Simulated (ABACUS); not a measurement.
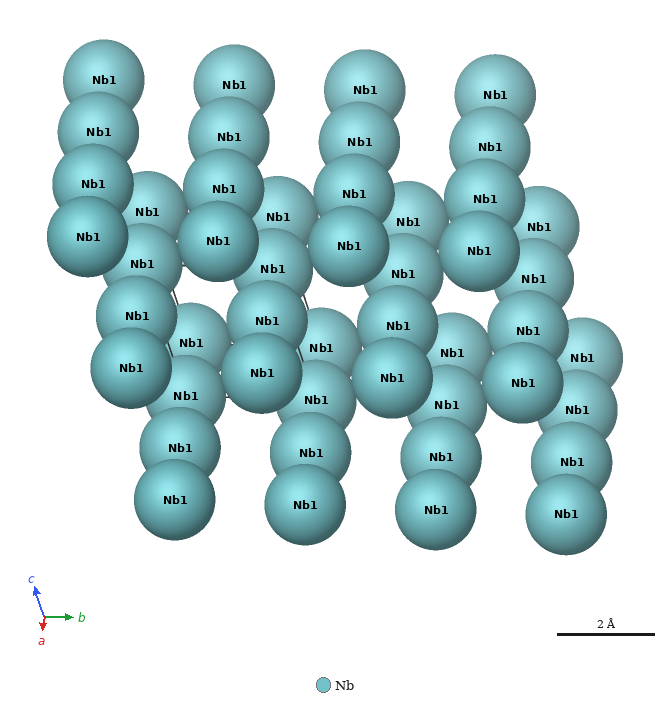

Fig. 1: The structure as given in the input (spheres-only view of the cell of the calculation, repeated 3 × 3 × 2, seen at an oblique angle; atoms are numbered from 1 in the order of the input).

## Single-point calculation at one volume of an equation of state, with input and output: Nb (part 1 of 2)

- system: Nb (Im-3m, 1 atom in the cell)
- method: Kohn-Sham DFT of a periodic cell, TPSS, SG15 ONCV 1.2 PBE, no spin polarisation (ABACUS 3.10.1)

The structure derives from an entry of the Crystallography Open Database. It belongs to a series of runs on one base structure; here: volume scaled by 0.98.

## Input file
```
INPUT_PARAMETERS
suffix              Nb
calculation         scf
basis_type          pw
pseudo_dir          ./
symmetry            1
dft_functional      MGGA_X_TPSS+MGGA_C_TPSS
ecutwfc             95
pseudo_rcut         10
nspin               1
nbands              11
ks_solver           dav
smearing_method     fd
smearing_sigma      0.00367493
scf_thr             1e-08
scf_nmax            100
mixing_type         broyden
mixing_beta         0.7
cal_force           1
cal_stress          1
mixing_tau          1
kpar                4
```

## File STRU
```
ATOMIC_SPECIES
Nb 92.9064 Nb_ONCV_PBE-1.2.upf

LATTICE_CONSTANT
1.8897261246

LATTICE_VECTORS
-1.6527822138 1.6527822138 1.6527822138
1.6527822138 -1.6527822138 1.6527822138
1.6527822138 1.6527822138 -1.6527822138

ATOMIC_POSITIONS
Cartesian

Nb
0.0
1
0.0000000000 0.0000000000 0.0000000000 1 1 1
```

## File KPT
```
K_POINTS
0
Gamma
7 7 7 0 0 0
```

Run on 4 threads of AMD EPYC (Zen 5), 16 GiB of memory available, shared host.

Launched with:
```bash
OMP_NUM_THREADS=1 mpirun -np 4 abacus > log
```

## The program's output
```
ABACUS v3.10.1

               Atomic-orbital Based Ab-initio Computation at UStc

 ------------------------------------------------------------------------------------

 READING GENERAL INFORMATION
                           global_out_dir = OUT.Nb/
                           global_in_card = INPUT
                               pseudo_dir = ./
                              orbital_dir =
                                    DSIZE = 4
                                    GSIZE = 1

 READING UNITCELL INFORMATION
                                    ntype = 1
                  lattice constant (Bohr) = 1.88973
              lattice constant (Angstrom) = 1

 READING ATOM TYPE 1
                               atom label = Nb
                      L=0, number of zeta = 1
                      L=1, number of zeta = 1
                      L=2, number of zeta = 1
             number of atom for this type = 1

                        TOTAL ATOM NUMBER = 1
CARTESIAN COORDINATES ( UNIT =       1.889726124600 Bohr ).
    atom                   x                   y                   z     mag                  vx                  vy                  vz
tauc_Nb1            0.0000000000        0.0000000000        0.0000000000  0.0000        0.0000000000        0.0000000000        0.0000000000

                          Volume (Bohr^3) = 121.872
                             Volume (A^3) = 18.0595

 Lattice vectors: (Cartesian coordinate: in unit of a_0)
             -1.65278            +1.65278            +1.65278
             +1.65278            -1.65278            +1.65278
             +1.65278            +1.65278            -1.65278
 Reciprocal vectors: (Cartesian coordinate: in unit of 2 pi/a_0)
                   +0            +0.30252            +0.30252
             +0.30252                  +0            +0.30252
             +0.30252            +0.30252                  +0
 The esolver type has been set to : ksdft_pw

                PAO radial cut off (Bohr) = 10

 Read in pseudopotential file is Nb_ONCV_PBE-1.2.upf
                     pseudopotential type = NC
          exchange-correlation functional = PBE
                 nonlocal core correction = 0
                        valence electrons = 13
                                     lmax = 2
                           number of zeta = 0
                     number of projectors = 6
                           L of projector = 0
                           L of projector = 0
                           L of projector = 1
                           L of projector = 1
                           L of projector = 2
                           L of projector = 2
 XC functional updated to : MGGA_X_TPSS+MGGA_C_TPSS
          exchange-correlation functional = MGGA_X_TPSS+MGGA_C_TPSS
     initial pseudo atomic orbital number = 0

 SETUP THE ELECTRONS NUMBER
            electron number of element Nb = 13
      total electron number of element Nb = 13
            AUTOSET number of electrons:  = 13
                           occupied bands = 7
                                   NBANDS = 11
                                   NLOCAL = 9

%%%%%%%%%%%%%%%%%%%%%%%%%%%%%%%%%%%%%%%%%%%%%%%%%%%%%%%%%%%%%%%%%%%%%%%%%%%%%%%%%%%%%%%%%%%%%%%%%%%%%%%%%%
 Warning: the number of valence electrons in pseudopotential > 5 for Nb: [Kr] 4d4 5s1
 Pseudopotentials with additional electrons can yield (more) accurate outcomes, but may be less efficient.
 If you're confident that your chosen pseudopotential is appropriate, you can safely ignore this warning.
%%%%%%%%%%%%%%%%%%%%%%%%%%%%%%%%%%%%%%%%%%%%%%%%%%%%%%%%%%%%%%%%%%%%%%%%%%%%%%%%%%%%%%%%%%%%%%%%%%%%%%%%%%

 SETUP THE PLANE WAVE BASIS
 energy cutoff for charge/potential (unit:Ry) = 380
            fft grid for charge/potential = [ 36, 36, 36 ]
                        fft grid division = [ 1, 1, 1 ]
        big fft grid for charge/potential = [ 36, 36, 36 ]
                                     nbxx = 46656
                                     nrxx = 46656

 SETUP PLANE WAVES FOR CHARGE/POTENTIAL
                    number of plane waves = 15299
                         number of sticks = 841

 PARALLEL PW FOR CHARGE/POTENTIAL
     PROC   COLUMNS(POT)             PW
        1            841          15299
 --------------- sum -------------------
        1            841          15299
                            number of |g| = 174
                                  max |g| = 34.2279
                                  min |g| = 0

----------- Double Check Mixing Parameters Begin ------------
mixing_type: broyden
mixing_beta: 0.7
mixing_gg0: 1
mixing_gg0_min: 0.1
mixing_ndim: 8
----------- Double Check Mixing Parameters End ------------

 LATTICE VECTORS: (CARTESIAN COORDINATE: IN UNIT OF A0)
             -1.65278            +1.65278            +1.65278
             +1.65278            -1.65278            +1.65278
             +1.65278            +1.65278            -1.65278
                       right hand lattice = 1
                                   NORM_A = 2.8627
                                   NORM_B = 2.8627
                                   NORM_C = 2.8627
                           ALPHA (DEGREE) = 109.471
                           BETA  (DEGREE) = 109.471
                           GAMMA (DEGREE) = 109.471

 The lattice vectors have been changed (STRU_SIMPLE.cif)

(for optimal symmetric configuration:)
                             BRAVAIS TYPE = 2
                     BRAVAIS LATTICE NAME = 02. Cubic I (body-centered)
                                    ibrav = 2
                                    IBRAV = 2
                                  BRAVAIS = BODY CENTERED CUBIC
                       LATTICE CONSTANT A = 3.30556
Original cell was already a primitive cell.
                        ROTATION MATRICES = 48
              PURE POINT GROUP OPERATIONS = 48
                   SPACE GROUP OPERATIONS = 48
                              POINT GROUP = O_h
               POINT GROUP IN SPACE GROUP = O_h

 SETUP K-POINTS
                                    nspin = 1
                   Input type of k points = Monkhorst-Pack(Gamma)
                                   nkstot = 343
                       right hand lattice = 1
(for reciprocal lattice: )
                             BRAVAIS TYPE = 3
                     BRAVAIS LATTICE NAME = 03. Cubic F (face-centered)
                                    ibrav = 3
                       right hand lattice = 1
(for k-lattice: )
                             BRAVAIS TYPE = 3
                     BRAVAIS LATTICE NAME = 03. Cubic F (face-centered)
                                    ibrav = 3
                       right hand lattice = 1
                        ROTATION MATRICES = 48
                               nkstot_ibz = 20
K-POINTS REDUCTION ACCORDING TO SYMMETRY
     IBZ    DIRECT_X    DIRECT_Y    DIRECT_Z  WEIGHT  ibz2bz
       1  0.00000000  0.00000000  0.00000000  0.0029       0
       2 -0.14285714  0.14285714  0.00000000  0.0350       1
       3 -0.28571429  0.28571429  0.00000000  0.0350       2
       4 -0.42857143  0.42857143  0.00000000  0.0350       3
       5 -0.14285714 -0.14285714  0.28571429  0.0700       8
       6 -0.14285714 -0.28571429  0.42857143  0.1399       9
       7  0.42857143  0.42857143  0.14285714  0.0700      10
       8  0.42857143  0.28571429  0.28571429  0.0700      16
       9 -0.14285714 -0.14285714  0.42857143  0.0233      57
      10  0.42857143  0.28571429  0.14285714  0.0700      58
      11 -0.14285714  0.14285714  0.14285714  0.0175      62
      12  0.28571429  0.28571429  0.28571429  0.0233      65
      13  0.28571429  0.14285714 -0.28571429  0.0700      68
      14 -0.42857143  0.42857143  0.14285714  0.0700      74
      15 -0.42857143  0.28571429  0.28571429  0.0700      75
      16  0.42857143  0.28571429  0.42857143  0.0700      81
      17  0.28571429  0.28571429 -0.28571429  0.0175     117
      18 -0.42857143  0.42857143  0.28571429  0.0700     123
      19  0.42857143  0.42857143  0.42857143  0.0233     130
      20 -0.42857143  0.42857143  0.42857143  0.0175     172

                               nkstot now = 20
[... K-POINTS DIRECT COORDINATES: 20 rows ...]

           k-point number in this process = 5
       minimum distributed K point number = 5
[... stars of the k points ...]

[... K-POINTS CARTESIAN COORDINATES: 5 rows ...]

[... K-POINTS DIRECT COORDINATES: 5 rows ...]

 SETUP PLANE WAVES FOR WAVE FUNCTIONS
     energy cutoff for wavefunc (unit:Ry) = 95
              fft grid for wave functions = [ 36, 36, 36 ]
                    number of plane waves = 2315
                         number of sticks = 233

 PARALLEL PW FOR WAVE FUNCTIONS
     PROC   COLUMNS(POT)             PW
        1            233           2315
 --------------- sum -------------------
        1            233           2315

 SETUP NONLOCAL PSEUDOPOTENTIALS IN PLANE WAVE BASIS
 Nb non-local projectors:
 projector 1 L=0
 projector 2 L=0
 projector 3 L=1
 projector 4 L=1
 projector 5 L=2
 projector 6 L=2
      TOTAL NUMBER OF NONLOCAL PROJECTORS = 18

 Init Non-Local PseudoPotential table :
 Init Non-Local-Pseudopotential done.

                                     npwx = 1921

 -------------------------------------------
 SELF-CONSISTENT
 -------------------------------------------
                                 init_chg = atomic

 PW ALGORITHM --------------- ION=   1  ELEC=   1--------------------------------
 Notice: Threshold on eigenvalues was too large.
 hsover_error=0.13 > DRHO=0.0621779
 Origin diag ethr = 0.01
 New diag ethr = 0.000478291

 Density error is 0.056213166276
                          Error Threshold = 0.000478291410115
----------------------------------------------------------
     Energy           Rydberg                 eV
----------------------------------------------------------
 E_KohnSham     -114.0644098076      -1551.9259123898
 E_Harris       -115.2999199905      -1568.7358908154
 E_Fermi        1.3479616025         18.3399584798
----------------------------------------------------------
```
